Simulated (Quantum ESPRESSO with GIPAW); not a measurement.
# ¹³C powder pattern of CH₄N₂O at rest

CH₄N₂O (space group P4̄2₁m, No. 113). The magnetic shielding tensors come from a GIPAW calculation (PBEsol, Quantum ESPRESSO), after the atoms had been relaxed in the given cell. A straight line, fitted to 5 measured shifts of other solids with a scatter of 0.8 ppm, turns shielding into shift; the zero is tetramethylsilane. The plot shows what the C site would give in a powder that doesn't spin, from the shielding tensor alone; couplings to other nuclei are left out, and 3.1 ppm of broadening is added.

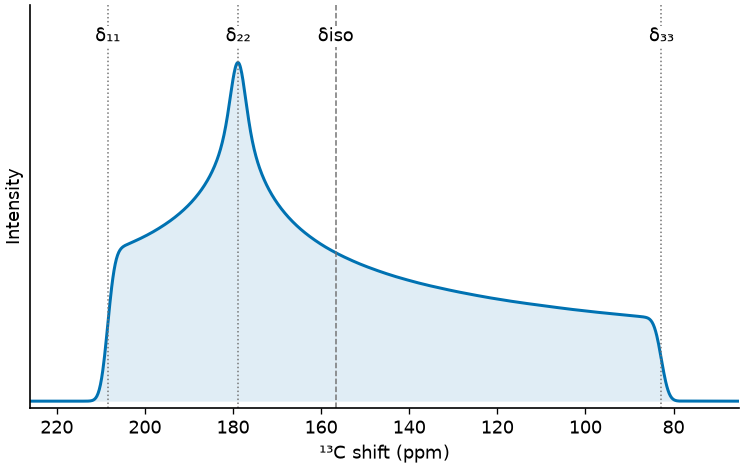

Each C atom has one O and two N at 1.28 to 1.35 Å. The pattern begins at δ₁₁ = 208.5 ppm, peaks at δ₂₂ = 178.8 ppm and ends at δ₃₃ = 82.7 ppm: the shifts with the field along each of the tensor's own axes. The span is 125.8 ppm and the skew 0.53; the mean of the three, 156.7 ppm, is where the line stands under fast magic-angle spinning. The most shielded direction (δ₃₃) stands at right angles to the plane of the three O and N neighbours.

Measured cost of this study's runs, whether or not they are used above (PBEsol, H4CN2O, 16 atoms, k-mesh 3×3×3, cutoff 55 Ry), all on 4 MPI ranks of Arm Neoverse V1, shared host:

| program | run | wall time |
| --- | --- | --- |
| Quantum ESPRESSO's pw.x | SCF | 28 s |
| Quantum ESPRESSO's gipaw.x | NMR shieldings | 2.4 min |

Each time is that of one step. Some steps read the files of earlier runs, which need not all be listed here.

[This study's Quantum ESPRESSO runs used a patched development version (8.0dev).]
